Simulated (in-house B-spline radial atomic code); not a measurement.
**Sr²⁺: starting-point dependence of G0W0 and RPA**

Aim: see how far the highest quasi-particle level and the RPA correlation energy of Sr²⁺ depend on the orbitals that they are built on.

The numbers are computed with an in-house B-spline radial atomic code, version 1 (RPA, second order, AC-SOSEX and G0W0 (contour deformation) on a scalar-relativistic mean field, all electrons; no spin-orbit coupling, Breit or QED terms, no two-electron picture change), except any that are marked as measured or tabulated.

## (1) Starting point

```
element       : strontium (Z = 38)
charge        : +2
electrons     : 36
configuration : [Ar] 3d10 4s2 4p6
Hamiltonian   : scalar-relativistic (spin-free one-electron X2C), finite nucleus
starts        : Hartree-Fock, LDA (VWN5), PBE, PBE0, r2SCAN, HSE06, B3LYP, SCAN, TPSS, BHandHLYP, CAM-B3LYP, LC-ωPBE, ωB97X, PBEsol, BLYP, r2SCAN0, exchange-only LDA
```

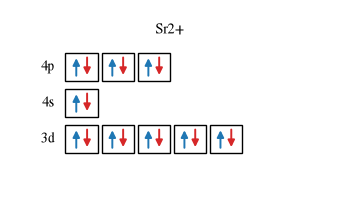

Outer shells as boxes.

## (2) Run with the Hartree-Fock start

Settings, as recorded:

```ini
Z = 38
electrons = 36.0
configuration = [Ar] 3d10 4s2 4p6
hamiltonian = x2c
method = hf
lmax = 9
rms_radius = 4.224
spin_polarised = False
box_radius = 17.55
intervals = 69
```

On the command line:

```sh
python run_gw.py task.json out
```

task.json lists these runs, among others, and the program works through them in turn.

After this run come: Run with the LDA (VWN5) start; Run with the PBE start; Run with the PBE0 start; Run with the r2SCAN start; Run with the HSE06 start; Run with the B3LYP start; Run with the SCAN start; Run with the TPSS start; Run with the BHandHLYP start; Run with the CAM-B3LYP start; Run with the LC-ωPBE start; Run with the ωB97X start; Run with the PBEsol start; Run with the BLYP start; Run with the r2SCAN0 start; Run with the exchange-only LDA start.

Before running it: what results should come out? Wanted: highest level, mean field; highest level, G0W0; RPA correlation energy; RPA+SOSEX.

As calculated:

```
                                       quantity                                                          value
highest level, mean field (range over the runs)                                            -43.05 to -35.10 eV
      highest level, G0W0 (range over the runs)                                            -43.69 to -43.22 eV
                         RPA correlation energy                                       -2.698 to -2.464 hartree
                                      RPA+SOSEX                                     -1.8809 to -1.7169 hartree
          measured ionisation energy (4p shell)  42.884 eV (NIST Atomic Spectra Database, ionization energies)
            G0W0 removal energy less that value                                            +0.334 to +0.808 eV
```

**Reading.** Across the starts the mean-field level varies by 7.95 eV and the G0W0 level by 0.47 eV (6.0 % as much). Semilocal starts leave the level too high; G0W0 lowers it by 6.1 to 8.2 eV. The RPA energy is largest in size on LDA (VWN5) and smallest on Hartree-Fock, 8.7 % apart; over the runs it loosely follows the gap of the start, as smaller excitation energies give more correlation. The measured ionisation energy is 42.884 eV; G0W0 misses it by +0.33 eV at best (on PBEsol) and +0.81 eV at worst (on Hartree-Fock). Without spin-orbit coupling the level is the average over j, while the tabulated threshold takes the electron from j = 3/2, which is bound less; that pushes the computed values up by a part of the shell's splitting. Read as a removal energy, the bare PBE level is off by -6.38 eV (-15 %) and the nearest bare level, Hartree-Fock's, by +0.167 eV. Times range from 1.2 s (r2SCAN) to 2.4 s (ωB97X), a factor of 2.0; their misses are +0.61 eV (ωB97X) and +0.39 eV (r2SCAN).

**Sources of the measured values.**

From NIST Atomic Spectra Database, ionization energies: ionisation energy of Sr²⁺ 42.8835 eV.

Time and hardware: 17 timed runs behind this took 1.2 to 2.4 s of wall time each (median 1.5 s), on one thread (processor not recorded).
